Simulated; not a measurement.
# WSe2: two normal modes frozen in

A grid of calculations on WSe2 (P-6m2, No. 187; 3 atoms in the cell), to see where the energy is lowest and how it rises around there.

Program: an electronic-structure code. Level of theory: DFT PBEsol, scalar-relativistic, plane waves, PAW. These are calculated values, not measurements.

8 further runs of the same task are left out: 1 that didn't finish, 7 set aside as unsound or not needed.

### 1 The structure to begin with

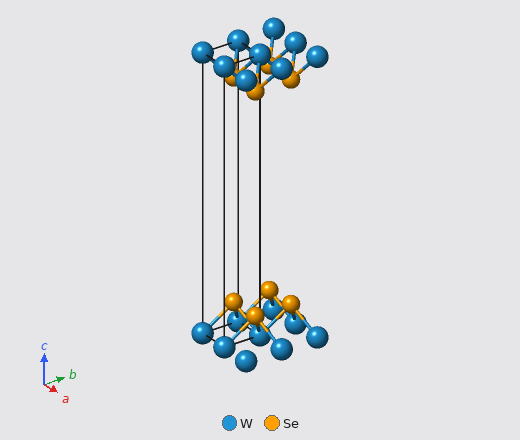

The starting structure, seen slightly off an axis (tungsten blue, selenium orange). 2×2×1 cells are drawn. Atoms on the faces are drawn again on the opposite ones.

As a file:

```xyz
3
Lattice="3.3179 0.0000 0.0000 -1.6590 2.8734 0.0000 0.0000 0.0000 16.6581" Properties=species:S:1:pos:R:3 pbc="T T T"
W     0.0000    0.0000    0.0000
Se    0.0000    1.9156    1.6623
Se    0.0000    1.9156   14.9959
```

Source of the structure: the Materials Project (structure only).

### 2 Quick check of gap, pressure and forces

File input.yaml:

```yaml
crystal:
  lattice:
    - [3.3179375931, 0.0, 0.0]
    - [-1.6589687966, 2.8734182438, 0.0]
    - [0.0, 0.0, 16.65814242]
  atoms:
    - { symbol: W, position: [0.0, 0.0, 0.0] }
    - { symbol: Se, position: [0.33333333, 0.66666667, 0.09978652] }
    - { symbol: Se, position: [0.33333333, 0.66666667, 0.90021348] }
basis:
  ecutwfc: 420
kpoints:
  mp_grid: { grid: [6, 6, 1] }
hamiltonian:
  xc: pbesol
  pseudopotentials: { kind: paw, paw: { folder: soft_1 } }
scf:
  occupations: { method: gaussian, width: 0.1 }
output:
  forces: true
  stress: true
  eigenvalues: true
```

Launch:

```
dft run input.yaml --threads 1 --pin off --max-ram 2048MiB --backend cpu --events-out ev --progress --plain --runs-dir out
```

The program printed:

```text
Warning: <dir> the record states the generating functional pbe (its physics header spells it `PBE`), which answers neither for hamiltonian.xc's functional nor for the pbesol family's — results may be inconsistent (PPs are generated against a specific XC)
Warning: <dir> the record states the generating functional pbe (its physics header spells it `PBE`), which answers neither for hamiltonian.xc's functional nor for the pbesol family's — results may be inconsistent (PPs are generated against a specific XC)
Warning: RAYON_NUM_THREADS=1 ignored (pool sized by the plan → 1); use --threads N
Engine: dft, aarch64-unknown-linux-gnu
Pseudopotentials: kind: paw
Pseudopotential: W, paw, valence charge 14, recommended cutoff 420 eV (normal), <dir>
Pseudopotential: Se, paw, valence charge 16, recommended cutoff 420 eV (normal), <dir>
Functional definition: PBEsol
  exchange = pbesol_x
  correlation = pbesol_c
Crystal: 3 atoms, lattice volume = 158.816 Å³
Basis set: ecut = 420 eV, 3163 PW (Γ), exchange–correlation on 48×48×240 points (8 copies of the dense FFT grid, shifted against one another)
Bands: 28, of which v1, the nominal top of the filled ones, is band 23 counted from 1 (22 counted from 0)
Symmetry: 12 space group operations
Space group: P-6m2 (ITA 187), of the structure as read, at distance tolerance 5.4e-5 Å
k-points: 7 of 36 (time reversal used)
Non-local potential: W, projectors of the file, l = 0: 3, l = 1: 2, l = 2: 2, l = 3: 1
Non-local potential: Se, projectors of the file, l = 0: 2, l = 1: 2, l = 2: 3, l = 3: 1
PAW form: soft (Blöchl's): semilocal exchange-correlation on the pseudo side does not see the compensation charge
PAW frozen core: W, regenerated for the run's functional, and the local potential with it (the file was generated under x = pbe(κ = 0.804, μ = 0.2195149727645171), c = pbe(β = 0.06672455060314922))
PAW frozen core: Se, regenerated for the run's functional, and the local potential with it (the file was generated under x = pbe(κ = 0.804, μ = 0.2195149727645171), c = pbe(β = 0.06672455060314922))
PAW one-centre angular grid: W, 590 points (default); XC on 64 Gauss nodes
PAW one-centre angular grid: Se, 590 points (default); XC on 64 Gauss nodes
Initial density: superposition of atomic densities (neutral atoms: chi_scale 0, normalization atom)
Initial wavefunctions: pseudopotential atomic-orbital guess
Functional: x = pbesol(κ = 0.804, μ = 0.12345679012345678), c = pbesol(β = 0.046)
iter 1 solved again at ethr=2.35e-3 eV; its pass at ethr=3.10e-3 eV (dr2=1.08e0 eV) is discarded
SCF iter   1: F=—  HF=-21108.071829 eV  |F-HF|=—  |Δ(HF+E_count)|=         —  Δρ=2.13e-2  dr2=1.10e0  ethr=2.35e-3  ⟨swp⟩=1.0  Hψ=1186  notcnv=0
preconditioner: auto → Resta (q_TF=auto, 2.219 Å⁻¹)  ε∞=2.9  [insulator: Δε(μ)=1.435 eV  Ē_g=9.000 eV  σ=0.100 eV  W_gap=1.00  n_scr=28 (ndim 8)  ℏωp=12.5 eV  f_vac=0.594  D(μ)=0.00/eV (n_scr^D=0)  ε∞_Penn≈2.9  vacuum switching on, ρ_ref=5.9e-3 e/Å³]
SCF iter   2: F=—  HF=-21107.794711 eV  |F-HF|=—  |Δ(HF+E_count)|=   2.77e-1  Δρ=1.11e-2  dr2=1.97e-1  ethr=2.35e-3  ⟨swp⟩=2.4  Hψ=316  notcnv=0  defer=1
SCF iter   3: F=—  HF=-21107.743372 eV  |F-HF|=—  |Δ(HF+E_count)|=   5.13e-2  Δρ=3.36e-3  dr2=5.81e-2  ethr=4.28e-4  ⟨swp⟩=2.0  Hψ=323  notcnv=0  defer=4
SCF iter   4: F=—  HF=-21107.736750 eV  |F-HF|=—  |Δ(HF+E_count)|=   6.62e-3  Δρ=1.70e-3  dr2=9.56e-3  ethr=1.26e-4  ⟨swp⟩=2.0  Hψ=277  notcnv=0  defer=6
SCF iter   5: F=—  HF=-21107.736242 eV  |F-HF|=—  |Δ(HF+E_count)|=   5.08e-4  Δρ=4.37e-4  dr2=3.66e-4  ethr=2.08e-5  ⟨swp⟩=2.0  Hψ=257  notcnv=0  defer=6
SCF iter   6: F=—  HF=-21107.736510 eV  |F-HF|=—  |Δ(HF+E_count)|=   2.68e-4  Δρ=1.52e-4  dr2=6.38e-5  ethr=7.96e-7  ⟨swp⟩=2.0  Hψ=343  notcnv=0
automatic band count: iteration 6 solves 27 bands in place of 28: the levels show a gap, and the empty bands left out lie too high to hold charge; the band table lists the bands solved (type scf.n_extra_bands for more)
SCF iter   7: F=—  HF=-21107.736502 eV  |F-HF|=—  |Δ(HF+E_count)|=   8.13e-6  Δρ=3.99e-5  dr2=4.45e-6  ethr=1.39e-7  ⟨swp⟩=2.0  Hψ=343  notcnv=0
SCF iter   8: F=—  HF=-21107.736505 eV  |F-HF|=—  |Δ(HF+E_count)|=   2.48e-6  Δρ=8.29e-6  dr2=4.20e-7  ethr=9.67e-9  ⟨swp⟩=3.0  Hψ=401  notcnv=0
SCF iter   9: F=-21107.736505 eV  HF=-21107.736505 eV  |F-HF|=2.49e-9  |Δ(HF+E_count)|=   5.71e-8  Δρ=2.37e-6  dr2=2.31e-8  ethr=2.17e-10  ⟨swp⟩=6.9  Hψ=832  notcnv=0
SCF 1 converged in 9 iterations: F = -21107.736505 eV  dr2 = 2.31e-8
SCF converged after 9 iterations
Free energy (F): -21107.736505 eV
Harris-Foulkes:  -21107.736505 eV  (|F-HF|=2.49e-9)
Internal energy: -21107.736505 eV  (E = F + TS)
E sigma→0 (E₀):  -21107.736505 eV
Fermi energy:    2.204084 eV
--- Per-component energies (eV) ---
  E_band       = -1355.477360
  E_kinetic    = 643.535179
  E_local      = -32490.402069  (includes V_loc(G=0)·N_el)
  E_nonlocal   = -727.820496
  E_hartree    = 16086.777050
  E_xc         = -435.049456
  E_vxc        = -411.809827  (∫ρ·V_xc dr)
  E_paw        = -12623.673312  (= ΣΔE_a)
  E_vpaw       = -542.515927  (= ΣTr[D̂ρ^β])
  E_aug_tail   = -0.000586  (compensation charges beyond the density's cutoff)
  E_ewald      = 8436.658425
  E_core_change = 2.238761  (= ΣΔE_core)
  E_smearing   = -0.000000  (= −TS)
  E_closure    = -0.000000  (closes the sum)
  Σ components = -21107.736505   (vs F -21107.736505, Δ=0.00e0)
--- Forces (eV/Å), atoms counted from 1 ---
  atom   1  W      0.00000000    -0.00000000     0.00000000
  atom   2  Se    -0.00000000     0.00000000    -0.12763629
  atom   3  Se    -0.00000000     0.00000000     0.12763629
  max |Σ_I F_I| component: 7.86e-17 eV/Å
--- Stress (GPa, compression-positive) ---
       -1.419162       0.000000      -0.000000
        0.000000      -1.419162       0.000000
       -0.000000       0.000000      -0.427998
  P = ⅓ Tr σ = -1.0888 GPa (-10.888 kbar)
--- Band table (eV; the first three rows and the last of 7) ---
  k-point 0: bands = ["-72.5144", "-46.0843", "-46.0843", "-46.0837", "-46.0837", "-46.0506", "-46.0506", "-46.0494", "-46.0494", "-46.0368", "-46.0345", "-36.7527", "-36.6388", "-36.6388", "-13.2988", "-12.0084", "-4.7070", "-0.9569", "-0.9569", "-0.6426", "0.1737", "0.1737", "1.1789", "4.3749", "4.3749", "4.5819", "4.5819"]
  k-point 1: bands = ["-72.5122", "-46.0841", "-46.0839", "-46.0833", "-46.0828", "-46.0508", "-46.0508", "-46.0500", "-46.0495", "-46.0364", "-46.0340", "-36.7415", "-36.6933", "-36.6514", "-12.9051", "-11.8162", "-4.2132", "-2.0125", "-1.4708", "-0.5822", "-0.4052", "0.1620", "0.9427", "3.5959", "3.9519", "4.1407", "4.9702"]
  k-point 2: bands = ["-72.5077", "-46.0843", "-46.0837", "-46.0812", "-46.0808", "-46.0512", "-46.0512", "-46.0511", "-46.0497", "-46.0355", "-46.0330", "-36.8008", "-36.7190", "-36.6767", "-11.9659", "-11.3695", "-4.0130", "-2.9680", "-2.8680", "-1.2377", "-0.4323", "0.1659", "0.2425", "3.6283", "3.7173", "4.6696", "5.6798"]
  k-point 6: bands = ["-72.5043", "-46.0826", "-46.0815", "-46.0814", "-46.0813", "-46.0524", "-46.0514", "-46.0505", "-46.0504", "-46.0348", "-46.0322", "-36.8013", "-36.7758", "-36.7022", "-11.0812", "-10.9378", "-3.9118", "-3.7946", "-2.9045", "-2.2880", "-1.8046", "-0.8328", "1.4450", "2.9632", "4.3277", "4.9645", "6.3617"]
```

Run time: 5.5 s. Hardware: 1 thread of Arm Neoverse N1, shared host; peak memory 0.34 GiB.

Read-out: pressure -1.1 GPa, largest force 0.13 eV/Å, gap on this mesh 1.52 eV. By this gap the next run takes a mesh of 9×9×2 and a smearing of 0.02 eV.

### 3 The relaxation

input.yaml: that of step 2 with these lines changed.

```diff
@@ -12,3 +12,3 @@
 kpoints:
-  mp_grid: { grid: [6, 6, 1] }
+  mp_grid: { grid: [9, 9, 2] }
 hamiltonian:
@@ -17,3 +17,3 @@
 scf:
-  occupations: { method: gaussian, width: 0.1 }
+  occupations: { method: gaussian, width: 0.02 }
 output:
@@ -22 +22,10 @@
   eigenvalues: true
+  write_density: true
+  write_potential: true
+  elf: true
+  volumetric_format: npy
+relax:
+  adjacent_minimum: "off"
+  f_tol: 0.005
+  max_steps: 80
+  cell: { stress_tol: 0.05 }
```

Launch:

```
dft run input.yaml --threads 1 --pin off --max-ram 2048MiB --backend cpu --events-out ev --progress --plain --runs-dir out
```

The program printed (excerpt; [...] marks lines left out):

```text
Warning: <dir> the record states the generating functional pbe (its physics header spells it `PBE`), which answers neither for hamiltonian.xc's functional nor for the pbesol family's — results may be inconsistent (PPs are generated against a specific XC)
[...]
Warning: RAYON_NUM_THREADS=1 ignored (pool sized by the plan → 1); use --threads N
[...]
Pseudopotentials: kind: paw
Pseudopotential: W, paw, valence charge 14, recommended cutoff 420 eV (normal), <dir>
Pseudopotential: Se, paw, valence charge 16, recommended cutoff 420 eV (normal), <dir>
Functional definition: PBEsol
[...]
Crystal: 3 atoms, lattice volume = 158.816 Å³
[...]
WARN: The output density's exchange-correlation potential varies sharply where the density is thin. Do not read a vacuum level from v_tot or v_xc, or from such a field of the output density. On a cell that repeats whose density bears no net charge and no dipole along the vacuum's axis use [...]
  P = ⅓ Tr σ = -0.0049 GPa (-0.049 kbar)
--- Band table (eV; the first three rows and the last of 24) ---
[...]
--- Relaxed structure (4 steps of the walk, 4 accepted, 1 SCFs on fresh bases) ---
  F+E_penalty+E_count = -21107.75833965 eV   max|allowed force component| = 1.228e-3 eV/Å   (the final SCF, on the basis selected at the relaxed cell)
  cell:  # Å, volume = 154.3076 Å³
    - [3.2702124402088457, 2.84523938152674e-11, 8.72030535357457e-19]
    - [-1.635106220129063, 2.832087048978534, -4.360152676853014e-19]
    - [4.378144086486873e-18, -1.3428376360357625e-32, 16.66114393515525]
  atoms:
    - { symbol: W, position: [3.7007434429898756e-17, 3.2895496857430804e-17, 6.942444650547485e-20] }
    - { symbol: Se, position: [0.33333333333333337, 0.6666666666666667, 0.1003991022981412] }
    - { symbol: Se, position: [0.33333333333333337, 0.6666666666666667, 0.8996008977018589] }
```

Wall time 99 s (1 thread of Arm Neoverse N1, shared host); peak memory 0.41 GiB.

Step by step:

| step | E - E(step 1) (eV/cell) | largest force component (eV/Å) | pressure (GPa) | volume (Å³) |
| --- | --- | --- | --- | --- |
| 1 | 0.0000 | 0.1312 | -1.09 | 158.82 |
| 2 | -0.0026 | 0.0499 | 0.79 | 150.09 |
| 3 | -0.0196 | 0.0089 | -0.06 | 154.51 |
| 4 | -0.0197 | 0.0014 | 0.00 | 154.31 |
| 5 | -0.0193 | 0.0012 | 0.00 | 154.31 |

Step 1 is the start. Step 5 repeats the geometry before it on a plane-wave basis chosen anew for that cell, so its energy need not be comparable with the rows above.

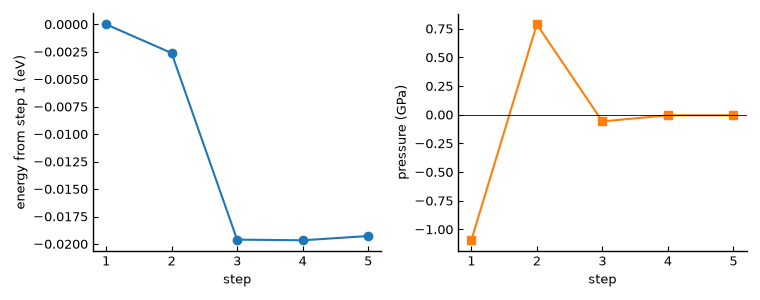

Energy and pressure along the relaxation.

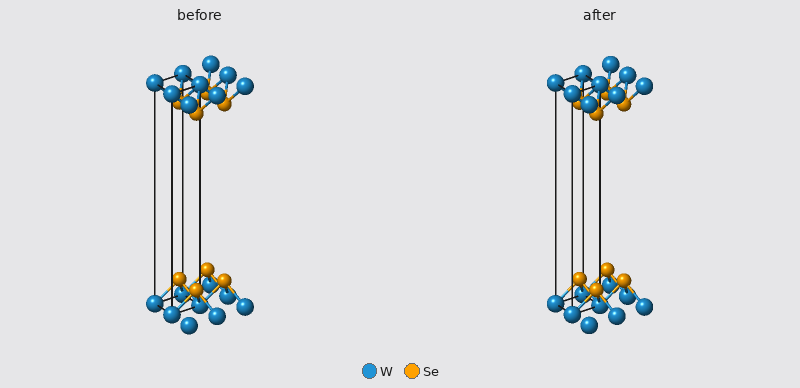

The structure before (left) and after (right) the relaxation, drawn at the same scale. The change is too small to see at this scale.

|  | before | after | change |
| --- | --- | --- | --- |
| a (Å) | 3.318 | 3.270 | -1.4 % |
| b (Å) | 3.318 | 3.270 | -1.4 % |
| c (Å) | 16.658 | 16.661 | 0.0 % |
| volume (Å³/atom) | 52.94 | 51.44 | -2.8 % |
| shortest distance (Å) | 2.536 | 2.522 | -0.5 % |
| space group (0.01 Å) | P-6m2 | P-6m2 | same |

Forces and stress were held to the start's 12 operations: a distortion of lower symmetry was not tested.

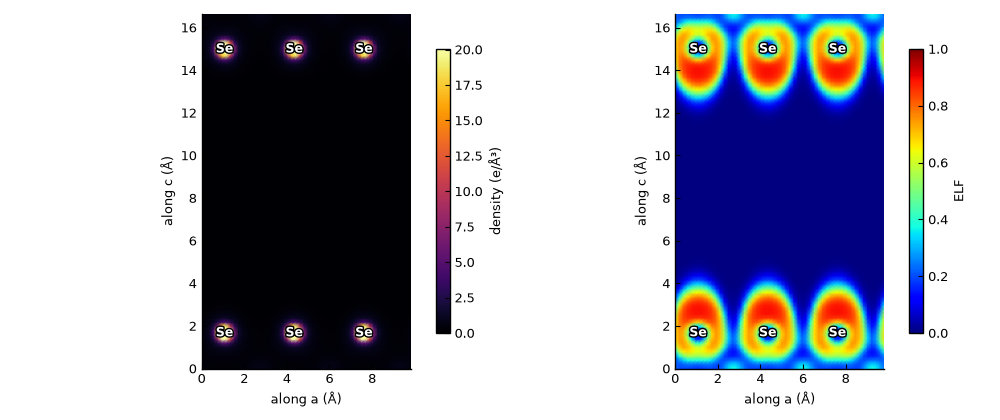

Density (left) and ELF (right) in a lattice plane of the grid's cell (edges 3.27 and 16.66 Å, at 0.667 of the third edge), which holds Se. Only atoms in the plane are labelled; the density scale stops at 20.04 e/Å³. Both are smooth fields of the valence electrons: close to the nuclei they are not physical.

Maxima of ELF outside the ion cores: 0.89 beside Se, off the lines to its neighbours, 1.1 Å from Se; 0.79 on the Se–W line, 0.9 Å from Se; 0.50 between the atoms, 1.8 Å from W.

### 4 Reference run

File input.yaml:

```yaml
crystal:
  lattice:
    - [3.2702124402, 0.0, 0.0]
    - [-1.6351062201, 2.832087049, 0.0]
    - [0.0, 0.0, 16.6611439352]
  atoms:
    - { symbol: W, position: [0.0, 0.0, 0.0] }
    - { symbol: Se, position: [0.3333333333, 0.6666666667, 0.1003991023] }
    - { symbol: Se, position: [0.3333333333, 0.6666666667, 0.8996008977] }
basis:
  ecutwfc: 420
kpoints:
  mp_grid: { grid: [9, 9, 2] }
hamiltonian:
  xc: pbesol
  pseudopotentials: { kind: paw, paw: { folder: soft_1 } }
scf:
  occupations: { method: gaussian, width: 0.05 }
output:
  forces: true
  stress: true
  eigenvalues: true
```

Launch:

```
dft run input.yaml --threads 1 --pin off --max-ram 2048MiB --backend cpu --events-out ev --progress --plain --runs-dir out
```

The program printed (excerpt; [...] marks lines left out):

```text
Warning: <dir> the record states the generating functional pbe (its physics header spells it `PBE`), which answers neither for hamiltonian.xc's functional nor for the pbesol family's — results may be inconsistent (PPs are generated against a specific XC)
[...]
Warning: RAYON_NUM_THREADS=1 ignored (pool sized by the plan → 1); use --threads N
[...]
Pseudopotentials: kind: paw
Pseudopotential: W, paw, valence charge 14, recommended cutoff 420 eV (normal), <dir>
Pseudopotential: Se, paw, valence charge 16, recommended cutoff 420 eV (normal), <dir>
Functional definition: PBEsol
[...]
SCF converged after 9 iterations
Free energy (F): -21107.758340 eV
[...]
E sigma→0 (E₀):  -21107.758340 eV
Fermi energy:    2.512892 eV
[...]
--- Forces (eV/Å), atoms counted from 1 ---
  atom   1  W     -0.00000000     0.00000000     0.00000000
  atom   2  Se    -0.00000000    -0.00000000    -0.00122665
  atom   3  Se    -0.00000000    -0.00000000     0.00122665
[...]
--- Stress (GPa, compression-positive) ---
       -0.005240       0.000000      -0.000000
        0.000000      -0.005240      -0.000000
       -0.000000      -0.000000      -0.004330
  P = ⅓ Tr σ = -0.0049 GPa (-0.049 kbar)
--- Band table (eV; the first three rows and the last of 24) ---
[... band rows left out ...]
[...]
```

Wall time 17 s (1 thread of Arm Neoverse N1, shared host); peak memory 0.38 GiB.

### 5 Normal modes

input.yaml: that of step 4 with these lines changed.

```diff
@@ -19,4 +19,8 @@
 output:
-  forces: true
-  stress: true
   eigenvalues: true
+phonons:
+  method: fd
+  supercell: [1, 1, 1]
+  amplitude: 0.02
+  eigenvectors: true
+  dielectric: false
```

Launch:

```
dft run input.yaml --threads 1 --pin off --max-ram 2048MiB --backend cpu --events-out ev --progress --plain --runs-dir out
```

The program printed (excerpt; [...] marks lines left out):

```text
Warning: <dir> the record states the generating functional pbe (its physics header spells it `PBE`), which answers neither for hamiltonian.xc's functional nor for the pbesol family's — results may be inconsistent (PPs are generated against a specific XC)
[...]
Warning: RAYON_NUM_THREADS=1 ignored (pool sized by the plan → 1); use --threads N
[...]
Pseudopotentials: kind: paw
Pseudopotential: W, paw, valence charge 14, recommended cutoff 420 eV (normal), <dir>
Pseudopotential: Se, paw, valence charge 16, recommended cutoff 420 eV (normal), <dir>
Functional definition: PBEsol
[...]
  symmetry images taken by strict's conditions (phonons.symmetry_images: auto; settled by no image being taken that strict refuses)
  ASR residual: 5.684e-3 → 0.000e0 eV/Å²; symmetrization residual: 2.843e-3 eV/Å²
  largest component of a force at the reference: 1.2e-3 eV/Å
  ASR residual per site (eV/Å²): 5.68e-3 2.88e-3 2.88e-3
  Γ frequencies (cm⁻¹): 0.00 0.00 0.00 173.51 173.51 246.98 246.98 248.10 308.44
  density of states and harmonic sums: on the 22×22×1 q-mesh, interpolated from the force constants of a 1×1×1 supercell (no non-analytic term)
  largest difference from the sums on the solved wave vectors: F 5.01e-1 eV, S 7.59e-4 and C_V 2.58e-4 eV/K
[...]
```

It took 2 min on 1 thread of Arm Neoverse N1, shared host; peak memory 0.57 GiB.

The modes, lowest first (cm⁻¹, without the LO–TO term): 1: 0, 2: 0, 3: 0, 4: 174, 5: 174, 6: 247, 7: 247, 8: 248, 9: 308. Three modes near zero are the rigid translations.

### 6 Plan of the scan

The energy is mapped over two normal modes frozen in (zone-centre modes of the cell shown).

First coordinate, amplitude of mode 4 (174 cm⁻¹), largest displacement: 7 values from −0.131 Å. Second coordinate, amplitude of mode 5 (174 cm⁻¹), largest displacement: 7 values from −0.131 Å.

Nothing else is relaxed (the cell and all other modes fixed). Energies count from the relaxed high-symmetry cell. Points are written as (first, second).

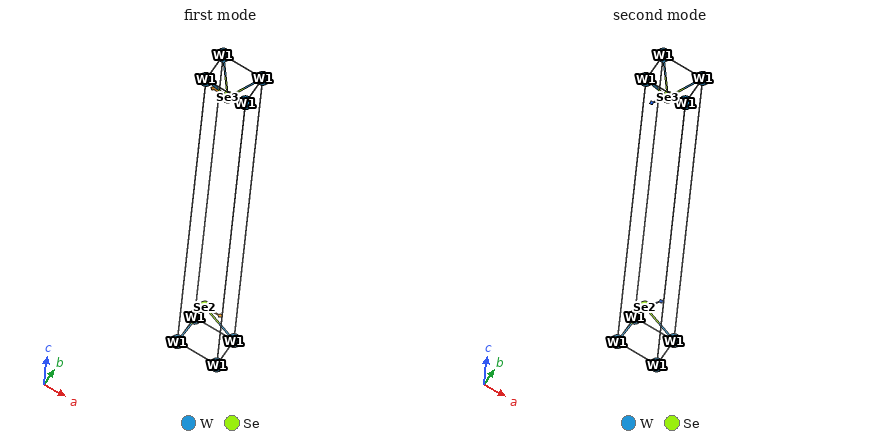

The reference structure; its two panels give the patterns of the first and the second mode as arrows.

The patterns, per unit of each coordinate (Å):

| atom | x1 | y1 | z1 | x2 | y2 | z2 |
| --- | --- | --- | --- | --- | --- | --- |
| W1 | 0.000 | 0.000 | 0.000 | 0.000 | 0.000 | 0.000 |
| Se2 | 1.000 | 0.000 | 0.000 | 0.000 | 1.000 | 0.000 |
| Se3 | -1.000 | 0.000 | 0.000 | 0.000 | -1.000 | 0.000 |

Of the runs on the grid, 8 are shown in the steps below; the others differ only in the two coordinates.

### 7 Point (−0.044 Å, −0.044 Å)

File input.yaml:

```yaml
crystal:
  lattice:
    - [3.2702124402, 0.0, 0.0]
    - [-1.6351062201, 2.832087049, 0.0]
    - [0.0, 0.0, 16.6611439352]
  atoms:
    - { symbol: W, position: [0.0, 0.0, 0.0] }
    - { symbol: Se, position: [0.3122551288, 0.65123635, 0.1003991023] }
    - { symbol: Se, position: [0.3544115379, 0.6820969833, 0.8996008977] }
basis:
  ecutwfc: 420
kpoints:
  mp_grid: { grid: [9, 9, 2] }
hamiltonian:
  xc: pbesol
  pseudopotentials: { kind: paw, paw: { folder: soft_1 } }
scf:
  occupations: { method: gaussian, width: 0.05 }
output:
  forces: true
  stress: true
  eigenvalues: true
```

Launch:

```
dft run input.yaml --threads 1 --pin off --max-ram 2048MiB --backend cpu --events-out ev --progress --plain --runs-dir out
```

The program printed (excerpt; [...] marks lines left out):

```text
Warning: <dir> the record states the generating functional pbe (its physics header spells it `PBE`), which answers neither for hamiltonian.xc's functional nor for the pbesol family's — results may be inconsistent (PPs are generated against a specific XC)
[...]
Warning: RAYON_NUM_THREADS=1 ignored (pool sized by the plan → 1); use --threads N
[...]
Pseudopotentials: kind: paw
Pseudopotential: W, paw, valence charge 14, recommended cutoff 420 eV (normal), <dir>
Pseudopotential: Se, paw, valence charge 16, recommended cutoff 420 eV (normal), <dir>
Functional definition: PBEsol
[...]
SCF converged after 10 iterations
Free energy (F): -21107.724977 eV
[...]
E sigma→0 (E₀):  -21107.724977 eV
Fermi energy:    2.514459 eV
[...]
--- Forces (eV/Å), atoms counted from 1 ---
  atom   1  W      0.05408954     0.00000401     0.00270839
  atom   2  Se     0.35456113     0.38160310     0.04122812
  atom   3  Se    -0.40865004    -0.38160676    -0.04392854
[...]
--- Stress (GPa, compression-positive) ---
        0.035118       0.003500       1.325559
        0.003500       0.035022       1.325557
        1.325559       1.325557       0.147836
  P = ⅓ Tr σ = 0.0727 GPa (0.727 kbar)
--- Band table (eV; the first three rows and the last of 82) ---
[... band rows left out ...]
[...]
```

It took 60 s on 1 thread of Arm Neoverse N1, shared host; peak memory 0.53 GiB.

Energy on the map's scale: 33 meV.

[end of part 1 of 3]
